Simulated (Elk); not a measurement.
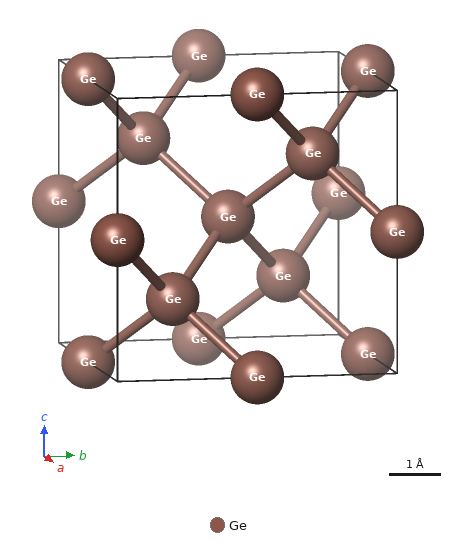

**Figure 1.** The structure as given in the input (ball-and-stick view of the cell 4 times as large as that of the calculation, set on its symmetry axes, seen slightly off an axis).

**Single-point calculation of Ge**

The run: single-point calculation of Ge (Fd-3m, 2 atoms in the cell). Method and program: DFT, PBEsol, all-electron APW+lo, Dirac cores, scalar-relativistic bands; ground state, no spin polarisation (Elk 11.2.3 (patched build)).

The structure derives from an entry of the Crystallography Open Database.

The input (elk.in):
```
tasks
  0

xctype
  22

rgkmax
  7.5

gmaxvr
  14.0

lmaxapw
  9

lmaxo
  7

lmaxi
  2

nrmtscf
  1.5

lradstp
  4

nempty
  5

epspot
  1e-06

epsengy
  0.0001

maxscl
  150

swidth
  0.001

sppath
  './'

avec
  0.00000000000 5.34586513122 5.34586513122
  5.34586513122 0.00000000000 5.34586513122
  5.34586513122 5.34586513122 0.00000000000

atoms
  1
  'Ge.in'
  2
  0.500000000000 0.500000000000 0.500000000000   0.000 0.000 0.000
  0.750000000000 0.750000000000 0.750000000000   0.000 0.000 0.000

ngridk
  8 8 8
```

Machine: 1 thread of Arm Neoverse V1, 112 GiB of memory available, shared host.

Run as:
```bash
OMP_NUM_THREADS=1 elk
```

Standard output:
```
┌─────────────────────────────────┐
│ Elk code version 11.2.3 started │
└─────────────────────────────────┘

Info(readinput): the functional depends on the density's gradient
 twice the muffin-tin radial points are taken where nrmtscf is not given

┌──────────────────┐
│ Current task : 0 │
└──────────────────┘

Info(findsymcrys): atomic basis shift (lattice) :
  0.8750000000      0.8750000000      0.8750000000
See GEOMETRY.OUT for new atomic positions

Warning(gndstate): core states of species 1 leak from the muffin-tin :   0.1556143359E-02

┌──────────────────┐
│ Elk code stopped │
└──────────────────┘
```

INFO.OUT (set-up, first and last loops):
```
┌─────────────────────────┐
│ Elk code version 11.2.3 │
└─────────────────────────┘

All units are atomic (Hartree, Bohr, etc.)

┌─────────────────────────────────────────────────┐
│ Ground-state run starting from atomic densities │
└─────────────────────────────────────────────────┘

Lattice vectors :
   0.000000000       5.345865131       5.345865131
   5.345865131       0.000000000       5.345865131
   5.345865131       5.345865131       0.000000000

Reciprocal lattice vectors :
 -0.5876677725      0.5876677725      0.5876677725
  0.5876677725     -0.5876677725      0.5876677725
  0.5876677725      0.5876677725     -0.5876677725

Unit cell volume      :    305.5511970
Brillouin zone volume :   0.8118122786

Muffin-tin inner radius fraction :   0.1000000000E-01

Nuclei treated as point charges

Species : 1 (Ge)
 parameters loaded from : Ge.in
 name : germanium
 nuclear charge    :   -32.00000000
 electronic charge :    32.00000000
 atomic mass :    132414.6196
 muffin-tin radius :    2.130000000
 number of radial points in muffin-tin :    749
 inner part over the whole radius :   0.9801911810E-02
 number on inner part of muffin-tin    :    533
 approximate nuclear radius :   0.7637961215E-04
 number of mesh points to nuclear radius :    271
 atomic positions (lattice), magnetic fields (Cartesian) :
  1 :   0.37500000  0.37500000  0.37500000    0.00000000  0.00000000  0.00000000
  2 :  -0.37500000 -0.37500000 -0.37500000    0.00000000  0.00000000  0.00000000

Total number of atoms per unit cell :    2
Total muffin-tin volume :    80.95756091
 ratio of muffin-tin to unit cell volume :   0.2649557970

Spin treatment :
 spin-unpolarised

Number of Bravais lattice symmetries :   48
Number of crystal symmetries         :   48
Crystal has inversion symmetry
Real symmetric eigensolver will be used

k-point grid :      8     8     8
k-point offset :    0.000000000       0.000000000       0.000000000
k-point set is reduced with full crystal symmetry group
Total number of k-points :       29

Muffin-tin radius times maximum |G+k| :    7.500000000
 using average radius
Maximum |G+k| for APW functions       :    3.521126761
Maximum (1/2)|G+k|²                   :    6.199166832
Maximum |G| for potential and density :    14.00000000
Constant for pseudocharge density :    7
 order of it for each species :   14
 order of it for pair densities of each species (exact exchange by exxq0 0: 15) :   11
Radial integration step length :    4

G-vector grid sizes :     35    35    35
Number of G-vectors :    14163

Maximum angular momentum used for
 APW functions            :    9
 outer part of muffin-tin :    7
 inner part of muffin-tin :    2

Total nuclear charge    :   -64.00000000
Total core charge       :    36.00000000
Total valence charge    :    28.00000000
Total excess charge     :    0.000000000
Total electronic charge :    64.00000000

Effective Wigner radius, rₛ :    1.044572213

Number of empty states         :     10
Total number of valence states :     25
Total number of core states    :     36

Third-order local-orbitals added for an l without core states : T
Total number of local-orbitals :     40

Exchange-correlation functional :     22     0     0
 PBEsol, Phys. Rev. Lett. 100, 136406 (2008)
 gradient requirement :    1
 generalised gradient approximation (GGA)

Smearing type :    3
 Fermi-Dirac
Smearing width :   0.1000000000E-02
Effective electronic temperature (K) :    315.7750248

Mixing type :    3
 Broyden mixing, J. Phys. A: Math. Gen. 17, L317 (1984)

Kohn-Sham potential initialised from atomic data

┌──────────────────────────────┐
│ Self-consistent loop started │
└──────────────────────────────┘

┌─────────────────┐
│ Loop number : 1 │
└─────────────────┘

Energies :
 Fermi                       :     0.12279527182488
 sum of occupied eigenvalues :     -2419.5422211710
 electron kinetic            :      4282.1951961431
 core electron kinetic       :      3968.6267644605
 Coulomb                     :     -8321.3042147766
 Coulomb potential           :     -6493.4751558946
 nuclear-nuclear             :     -515.92034817620
 electron-nuclear            :     -9127.4665952079
 Hartree                     :      1322.0827286075
 Madelung                    :     -5074.5666368293
 xc potential                :     -208.26226141947
 exchange                    :     -152.80750577336
 correlation                 :     -3.5642221941251
 electron entropic           :    -0.34517885925713E-05
 total energy                :     -4195.4807500528

Charges :
 core                        :    36.00000000
 valence                     :    28.00000000
 interstitial                :    4.152625257
 muffin-tins (core leakage)
  species : 1 (Ge)
   atom 1                    :    29.92368737     (  0.1602961774E-02)
   atom 2                    :    29.92368737     (  0.1602961774E-02)
 total in muffin-tins        :    59.84737474
 total calculated charge     :    63.99666200
 total charge                :    64.00000000
 error                       :   0.3338000736E-02

[... loops left out ...]

┌──────────────────┐
│ Loop number : 14 │
└──────────────────┘

Energies :
 Fermi                       :     0.20387723778688
 sum of occupied eigenvalues :     -2415.2060512030
 electron kinetic            :      4283.3755357626
 core electron kinetic       :      3968.7094394012
 Coulomb                     :     -8322.0865865820
 Coulomb potential           :     -6493.3931381188
 nuclear-nuclear             :     -515.92034817620
 electron-nuclear            :     -9129.1030907940
 Hartree                     :      1322.9368523882
 Madelung                    :     -5075.3900175226
 xc potential                :     -205.18844884685
 exchange                    :     -152.86015727868
 correlation                 :     -3.5655035459854
 electron entropic           :    -0.11227605719076E-04
 total energy                :     -4195.1367228716

Charges :
 core                        :    36.00000000
 valence                     :    28.00000000
 interstitial                :    4.180074459
 muffin-tins (core leakage)
  species : 1 (Ge)
   atom 1                    :    29.90996277     (  0.1556143359E-02)
   atom 2                    :    29.90996277     (  0.1556143359E-02)
 total in muffin-tins        :    59.81992554
 total calculated charge     :    63.99680262
 total charge                :    64.00000000
 error                       :   0.3197379299E-02

┌──────────────────────────────┐
│ Self-consistent loop stopped │
└──────────────────────────────┘

Warning : core states of species 1 leak from the muffin-tin :   0.1556143359E-02

Wrote STATE.OUT
```

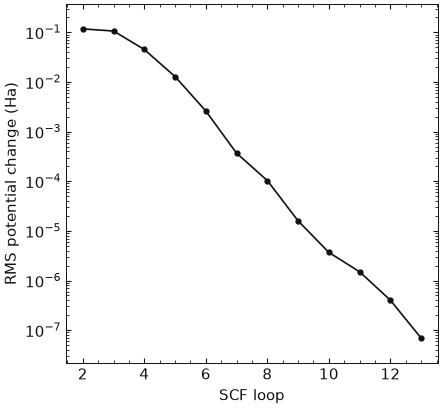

**Figure 2.** Convergence of the self-consistent field: RMS potential change against the SCF loop. The residual falls at every step.

Summary:

| quantity | value |
| --- | --- |
| outcome | converged |
| space group (tolerance 0.01 Å) | Fd-3m (227) |
| total energy | −4195.136723 hartree |
| Fermi energy | 0.203877 hartree |
| wall time | 13 s |
| peak memory | 0.07 GiB |

The program warns: core states of species 1 leak from the muffin-tin.
